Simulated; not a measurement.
Pt$_{3}$S: geometry relaxation (part 1 of 2)

- system: Pt$_{3}$S (slab, 4 atoms in the cell)
- method: DFT PBE, scalar-relativistic, plane waves, PAW, PAW set soft_1, no spin polarisation

The structure derives from an entry of the Crystallography Open Database. The input holds or restrains some coordinates. Forces given for the steps count only the free coordinates. Figures and captions count atoms from 1; the log counts them from 0 in places.

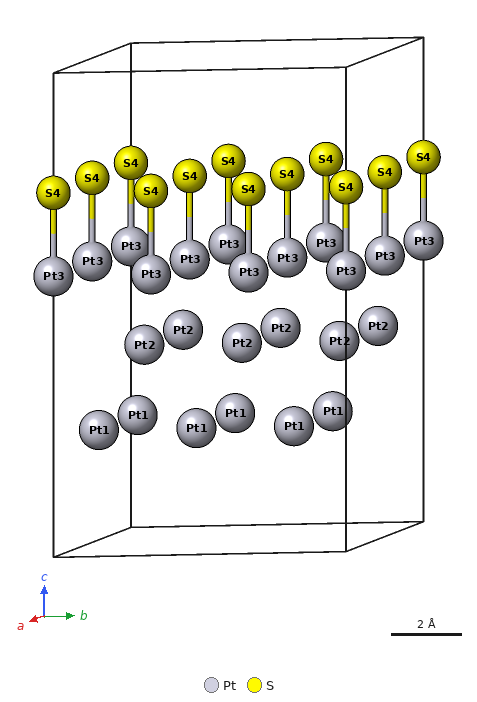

*The input geometry (ball-and-stick view of the 2 × 3 repeat of the cell, with the vacuum cut short, seen slightly off an axis; atoms are numbered from 1 in the order of the input). An atom can appear more than once, as a periodic image.*

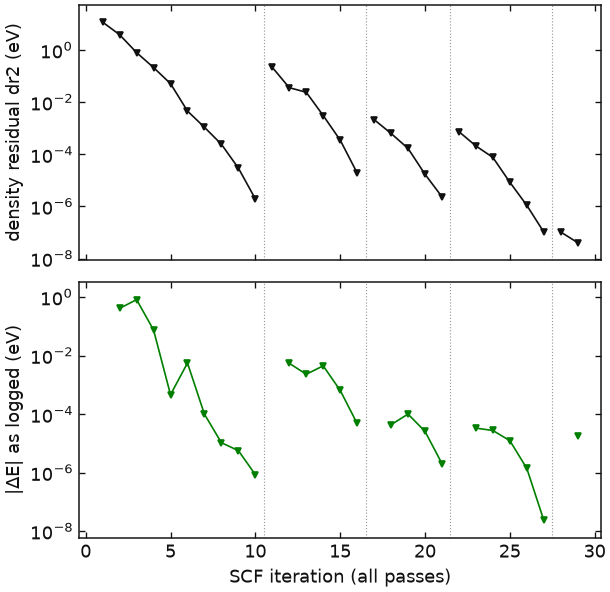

*Convergence of the self-consistent field: density residual dr2 and size of the energy change against the SCF iteration. The dotted lines part the SCF passes of the relaxation: geometry steps, rejected trials and re-solves on a re-selected basis.*

The 5 passes take 2 to 10 iterations each, 29 in all.

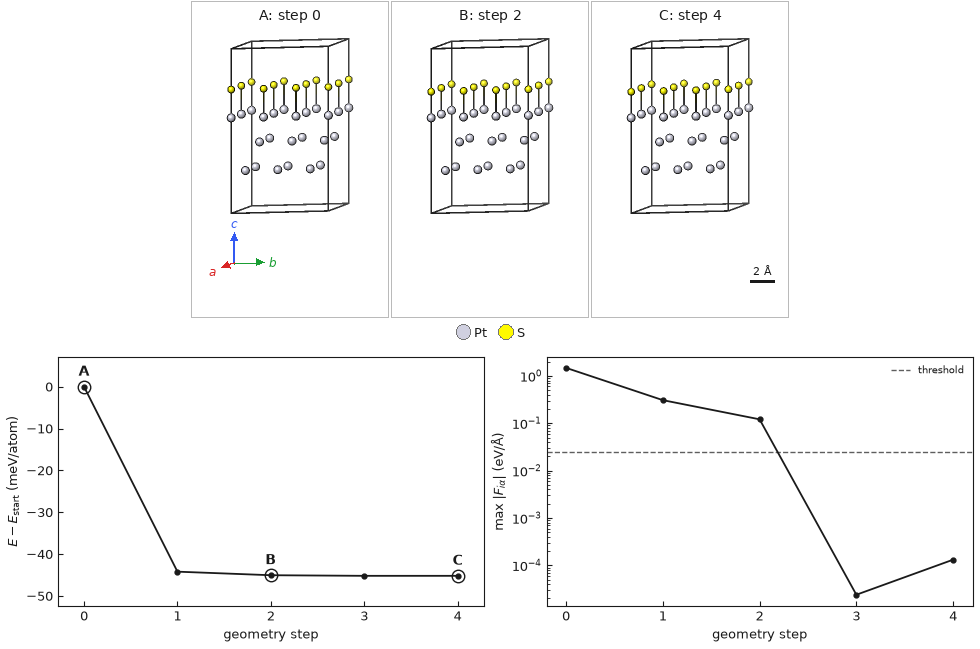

*Frames of the restrained relaxation (ball-and-stick view of the 2 × 3 repeat of the cell, with the vacuum cut short, seen slightly off an axis) above the curves, on which the letters mark them (the first geometry is step 0 here and step 1 in the log).*

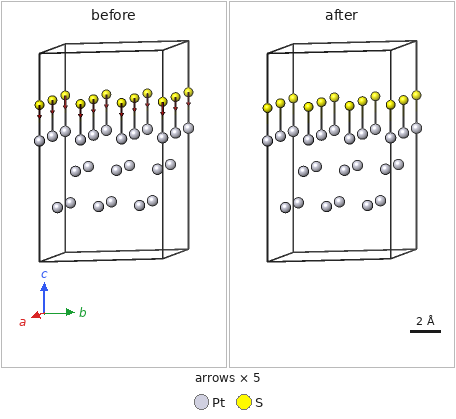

*Before (left) and after (right) the restrained relaxation, at one scale (ball-and-stick view of the 2 × 3 repeat of the cell, with the vacuum cut short, seen slightly off an axis). The red arrows give the displacements, magnified 5 times.*

S4 moves most: 0.20 Å. Pt stays in place. The cell stays as it was. Among the contacts that change: Pt3–S4 2.420 → 2.220 Å. After 4 geometry steps the energy has fallen by 45.2 meV per atom. Largest force component: 1.5 eV/Å at the start, 0.00013 eV/Å at the end. (Atoms are counted from 1 in the order of the input.)

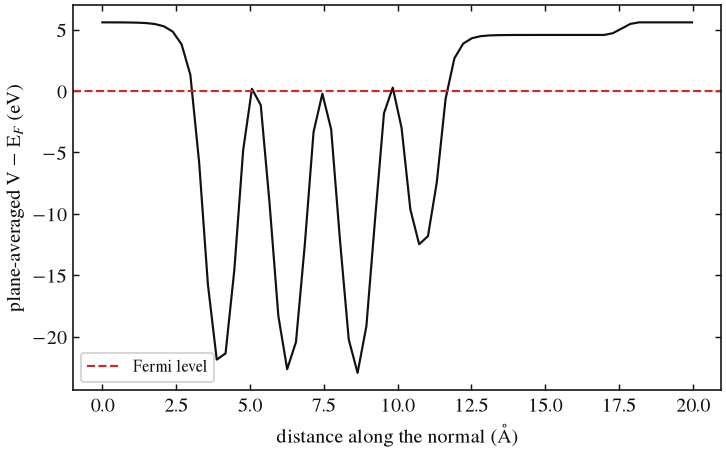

*Plane average of the electrostatic potential energy of an electron across the cell, from the Fermi level.*

The vacuum level lies 4.56 eV above the Fermi level on the upper side and 5.58 eV on the lower.

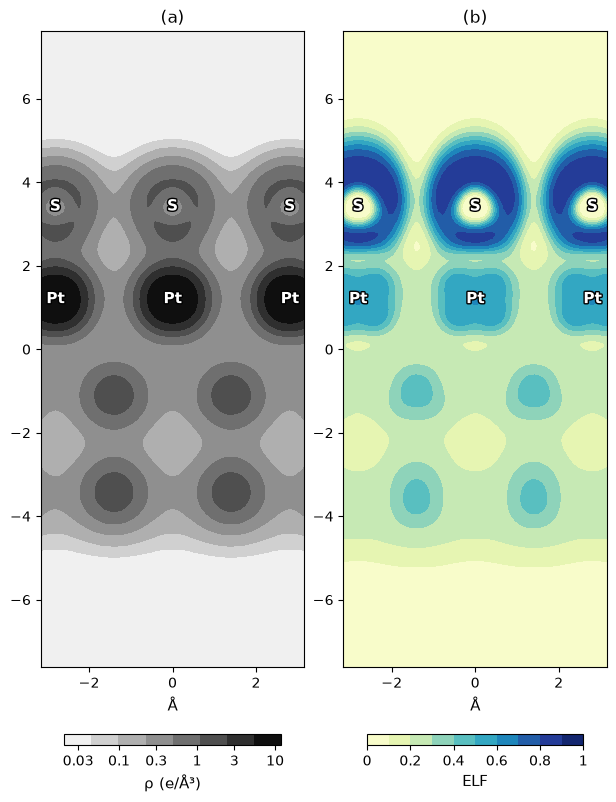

*(a) valence electron density; (b) ELF on the (11̄0) plane of the calculation cell, a cut from vacuum to vacuum.*

Atoms in the plane: Pt and S. Pt–S (2.22 Å): ρ is about 0.91 e/Å³ halfway; the ELF is about 0.45 at the midpoint. The density dies away to nearly zero in the vacuum. The strong features right at Pt lie inside the PAW spheres (semicore, d or f shells) and say nothing about bonding. In a PAW calculation such maps are meaningful between the atoms, not at the nuclei.

These pictures come from the run below.

**The input**
```yaml
crystal:
  lattice:
    - [2.8071640675, 0.0, 0.0]
    - [-1.4035820338, 2.4310753951, 0.0]
    - [0.0, 0.0, 20.1192652917]
  atoms:
    - { symbol: Pt, position: [0.6666666667, 0.3333333333, 0.198814417] }
    - { symbol: Pt, position: [0.3333333333, 0.6666666667, 0.3136149989] }
    - { symbol: Pt, position: [0.0, 0.0, 0.428408551] }
    - { symbol: S, position: [0.0, 0.0, 0.5486912733] }
basis:
  ecutwfc: 420
kpoints:
  mp_grid: { grid: [12, 12, 1] }
hamiltonian:
  xc: pbe
  pseudopotentials: { kind: paw, paw: { folder: soft_1 } }
scf:
  occupations: { method: gaussian, width: 0.1 }
output:
  forces: true
  eigenvalues: true
  write_density: true
  write_potential: true
  elf: true
  volumetric_format: npy
relax:
  adjacent_minimum: "off"
  f_tol: 0.025
  max_steps: 16
  constraints: [{ sites: [0, 1, 2] }, { sites: [3], fix: xy }]
efield:
  axis: 3
  dipole_correction: true
  ramp_width: 0.04
```

Launch command:
```bash
dft run input.yaml --threads 1 --pin off --max-ram 3072MiB --backend cpu --events-out ev --progress --plain --runs-dir out
```

**What the program printed**
```
Engine: dft, aarch64-unknown-linux-gnu
Pseudopotentials: kind: paw
Pseudopotential: Pt, paw, valence charge 18, recommended cutoff 420 eV (normal), [file]
Pseudopotential: S, paw, valence charge 6, recommended cutoff 420 eV (normal), [file]
Functional definition: PBE
  parameter kappa = 0.804
  parameter beta = 0.06672455060314922
  exchange = pbe_x(kappa = kappa, mu = beta*pi^2/3)
  correlation = pbe_c(beta = beta)
Crystal: 4 atoms, lattice volume = 137.302 Å³
Basis set: ecut = 420 eV, 2707 PW (Γ), exchange–correlation on 40×40×270 points (8 copies of the dense FFT grid, shifted against one another)
Bands: 36, of which v1, the nominal top of the filled ones, is band 30 counted from 1 (29 counted from 0)
Symmetry: 6 space group operations
Space group: P3m1 (ITA 156), of the structure as read, at distance tolerance 5.2e-5 Å
k-points: 19 of 144 (time reversal used)
Non-local potential: Pt, projectors of the file, l = 0: 3, l = 1: 2, l = 2: 2, l = 3: 1
Non-local potential: S, projectors of the file, l = 0: 2, l = 1: 2, l = 2: 1
PAW form: soft (Blöchl's): semilocal exchange-correlation on the pseudo side does not see the compensation charge
PAW one-centre angular grid: Pt, 590 points (default); XC on 64 Gauss nodes
PAW one-centre angular grid: S, 110 points (default); XC on 64 Gauss nodes
Initial density: superposition of atomic densities (neutral atoms: chi_scale 0, normalization atom)
Initial wavefunctions: pseudopotential atomic-orbital guess
Functional: x = pbe(κ = 0.804, μ = 0.2195149727645171), c = pbe(β = 0.06672455060314922)
SCF iter   1: F=—  HF=-38476.369712 eV  |F-HF|=—  |Δ(HF+E_count)|=         —  Δρ=6.42e-2  dr2=1.19e1  ethr=3.10e-3  p=-0.000 e·Å  D=-1.38e-6 V/Å  ΔV_dip=0.00 eV  dr2_dipole=8.33e-1  V_vac-E_F(+/−)=4.72/4.72 eV  ⟨swp⟩=9.3  Hψ=3308  notcnv=0  defer=1
efield: sawtooth ramp at fractional position 0.8538 (placed from the atoms, in the widest stretch of the axis that holds none; the zero of the levels goes with the place), width 0.0400; the density the first Hamiltonian is built on has a dipole p = -0.000 e·Å; the dipole correction subtracts the counter field D = -1.38e-6 V/Å, which shifts the + side's vacuum level by +0.00 eV against the − side's; the planar-averaged density in the ramp window peaks in size at 1.1e-5 e/Å³
preconditioner: auto → LDOS  [metal: Δε(μ)=0.005 eV  Ē_g=6.999 eV  σ=0.100 eV  W_gap=0.03  n_scr=14 (ndim 8)  ℏωp=19.0 eV  f_vac=0.482  D(μ)=5.94/eV (n_scr^D=58)  β→1.0]
SCF iter   2: F=—  HF=-38475.955148 eV  |F-HF|=—  |Δ(HF+E_count)|=   4.15e-1  Δρ=4.50e-2  dr2=3.93e0  ethr=3.10e-3  p=0.032 e·Å  D=4.22e-2 V/Å  ΔV_dip=-0.85 eV  dr2_dipole=5.29e-1  V_vac-E_F(+/−)=4.54/5.39 eV  ⟨swp⟩=3.1  Hψ=1701  notcnv=0  defer=16
SCF iter   3: F=—  HF=-38475.131191 eV  |F-HF|=—  |Δ(HF+E_count)|=   8.24e-1  Δρ=1.08e-2  dr2=8.10e-1  ethr=3.10e-3  p=0.029 e·Å  D=3.84e-2 V/Å  ΔV_dip=-0.77 eV  dr2_dipole=2.58e-1  V_vac-E_F(+/−)=4.94/5.71 eV  ⟨swp⟩=2.7  Hψ=1380  notcnv=0  defer=20
SCF iter   4: F=—  HF=-38475.055208 eV  |F-HF|=—  |Δ(HF+E_count)|=   7.60e-2  Δρ=4.15e-3  dr2=2.16e-1  ethr=1.35e-3  p=0.027 e·Å  D=3.53e-2 V/Å  ΔV_dip=-0.71 eV  dr2_dipole=9.63e-2  V_vac-E_F(+/−)=4.77/5.48 eV  ⟨swp⟩=2.0  Hψ=1154  notcnv=0  defer=19
SCF iter   5: F=—  HF=-38475.054741 eV  |F-HF|=—  |Δ(HF+E_count)|=   4.66e-4  Δρ=2.62e-3  dr2=5.20e-2  ethr=3.61e-4  p=0.034 e·Å  D=4.54e-2 V/Å  ΔV_dip=-0.91 eV  dr2_dipole=4.72e-3  V_vac-E_F(+/−)=4.73/5.64 eV  ⟨swp⟩=2.0  Hψ=1012  notcnv=0  defer=19
SCF iter   6: F=—  HF=-38475.049125 eV  |F-HF|=—  |Δ(HF+E_count)|=   5.62e-3  Δρ=8.77e-4  dr2=4.62e-3  ethr=8.66e-5  p=0.034 e·Å  D=4.47e-2 V/Å  ΔV_dip=-0.90 eV  dr2_dipole=6.47e-4  V_vac-E_F(+/−)=4.71/5.61 eV  ⟨swp⟩=2.0  Hψ=1014  notcnv=0  defer=19
SCF iter   7: F=—  HF=-38475.049025 eV  |F-HF|=—  |Δ(HF+E_count)|=   1.00e-4  Δρ=4.53e-4  dr2=1.10e-3  ethr=7.71e-6  p=0.034 e·Å  D=4.43e-2 V/Å  ΔV_dip=-0.89 eV  dr2_dipole=3.68e-5  V_vac-E_F(+/−)=4.72/5.62 eV  ⟨swp⟩=2.0  Hψ=957  notcnv=0  defer=19
SCF iter   8: F=—  HF=-38475.049014 eV  |F-HF|=—  |Δ(HF+E_count)|=   1.06e-5  Δρ=2.02e-4  dr2=2.45e-4  ethr=1.84e-6  p=0.034 e·Å  D=4.44e-2 V/Å  ΔV_dip=-0.89 eV  dr2_dipole=6.31e-5  V_vac-E_F(+/−)=4.73/5.62 eV  ⟨swp⟩=1.6  Hψ=782  notcnv=0  defer=19
SCF iter   9: F=—  HF=-38475.049009 eV  |F-HF|=—  |Δ(HF+E_count)|=   5.70e-6  Δρ=8.29e-5  dr2=2.98e-5  ethr=4.08e-7  p=0.034 e·Å  D=4.44e-2 V/Å  ΔV_dip=-0.89 eV  dr2_dipole=3.11e-7  V_vac-E_F(+/−)=4.73/5.62 eV  ⟨swp⟩=1.3  Hψ=689  notcnv=0  defer=19
SCF iter  10: F=-38475.049009 eV  HF=-38475.049009 eV  |F-HF|=7.79e-7  |Δ(HF+E_count)|=   8.62e-7  Δρ=2.49e-5  dr2=1.96e-6  ethr=2.60e-8  p=0.034 e·Å  D=4.43e-2 V/Å  ΔV_dip=-0.89 eV  dr2_dipole=5.39e-10  V_vac-E_F(+/−)=4.73/5.62 eV  ⟨swp⟩=20.0  Hψ=6690  notcnv=0
SCF 1 converged in 10 iterations: F = -38475.049009 eV  dr2 = 1.96e-6
  greatest PAW one-centre occupation: 1.000 electrons in one spin orbital (limit 2), on the Pt atom at site 2 (counted from 0), in its partial waves of l = 0
relax step   1: F+E_penalty+E_count = -38475.04900872 eV  Δ(F+E_penalty+E_count) = +0.000e0 eV  max|allowed force component| = 1.480e0 eV/Å  Δτ_max = 0.0000 Å  (10 SCF iters, dr2 threshold 1.56e-5 eV, accepted)
Initial density: handed on by an earlier stage of this run
Initial wavefunctions: those handed on with the density
iter 1 solved again at ethr=4.96e-4 eV; its pass at ethr=3.10e-3 eV (dr2=2.97e-1 eV) is discarded
SCF iter   1: F=—  HF=-38475.238781 eV  |F-HF|=—  |Δ(HF+E_count)|=         —  Δρ=7.62e-3  dr2=2.19e-1  ethr=4.96e-4  p=0.034 e·Å  D=4.43e-2 V/Å  ΔV_dip=-0.89 eV  dr2_dipole=6.24e-2  V_vac-E_F(+/−)=4.70/5.59 eV  ⟨swp⟩=1.4  Hψ=2786  notcnv=0  defer=17
efield: sawtooth ramp at fractional position 0.8538 (handed on by an earlier solve), width 0.0400; the density the first Hamiltonian is built on has a dipole p = 0.034 e·Å; the dipole correction subtracts the counter field D = 4.43e-2 V/Å, which shifts the + side's vacuum level by -0.89 eV against the − side's; the planar-averaged density in the ramp window peaks in size at 1.2e-5 e/Å³
preconditioner: auto → LDOS  [metal: Δε(μ)=0.046 eV  Ē_g=7.212 eV  σ=0.100 eV  W_gap=0.25  n_scr=14 (ndim 8)  ℏωp=19.0 eV  f_vac=0.495  D(μ)=4.81/eV (n_scr^D=16)  β→1.0]
SCF iter   2: F=—  HF=-38475.233280 eV  |F-HF|=—  |Δ(HF+E_count)|=   5.50e-3  Δρ=3.06e-3  dr2=3.64e-2  ethr=3.65e-4  p=0.040 e·Å  D=5.32e-2 V/Å  ΔV_dip=-1.07 eV  dr2_dipole=1.94e-3  V_vac-E_F(+/−)=4.52/5.60 eV  ⟨swp⟩=2.1  Hψ=1062  notcnv=0  defer=17
SCF iter   3: F=—  HF=-38475.230962 eV  |F-HF|=—  |Δ(HF+E_count)|=   2.32e-3  Δρ=2.32e-3  dr2=2.43e-2  ethr=6.06e-5  p=0.037 e·Å  D=4.91e-2 V/Å  ΔV_dip=-0.99 eV  dr2_dipole=3.04e-4  V_vac-E_F(+/−)=4.60/5.59 eV  ⟨swp⟩=2.0  Hψ=1270  notcnv=0  defer=18
SCF iter   4: F=—  HF=-38475.226465 eV  |F-HF|=—  |Δ(HF+E_count)|=   4.50e-3  Δρ=9.13e-4  dr2=3.10e-3  ethr=4.04e-5  p=0.038 e·Å  D=4.99e-2 V/Å  ΔV_dip=-1.00 eV  dr2_dipole=2.25e-5  V_vac-E_F(+/−)=4.58/5.58 eV  ⟨swp⟩=2.1  Hψ=943  notcnv=0  defer=18
SCF iter   5: F=—  HF=-38475.225811 eV  |F-HF|=—  |Δ(HF+E_count)|=   6.54e-4  Δρ=2.48e-4  dr2=3.55e-4  ethr=5.16e-6  p=0.038 e·Å  D=5.05e-2 V/Å  ΔV_dip=-1.02 eV  dr2_dipole=5.25e-6  V_vac-E_F(+/−)=4.57/5.59 eV  ⟨swp⟩=2.1  Hψ=993  notcnv=0  defer=18
SCF iter   6: F=-38475.225746 eV  HF=-38475.225763 eV  |F-HF|=1.72e-5  |Δ(HF+E_count)|=   4.82e-5  Δρ=4.75e-5  dr2=1.94e-5  ethr=1.67e-7  p=0.038 e·Å  D=5.05e-2 V/Å  ΔV_dip=-1.02 eV  dr2_dipole=1.01e-6  V_vac-E_F(+/−)=4.57/5.59 eV  ⟨swp⟩=20.1  Hψ=7795  notcnv=0
SCF 2 converged in 6 iterations: F = -38475.225746 eV  dr2 = 1.94e-5
relax step   2: F+E_penalty+E_count = -38475.22574590 eV  Δ(F+E_penalty+E_count) = -1.767e-1 eV  max|allowed force component| = 3.079e-1 eV/Å  Δτ_max = 0.1746 Å  (6 SCF iters, dr2 threshold 1.00e-4 eV, accepted)
```

The PBE relaxation behind this (4 atoms in its input) needed 52 s of wall time on one thread of Arm Neoverse V1, with a peak memory of 0.37 GiB. The host was shared with other jobs. The program was a development build.
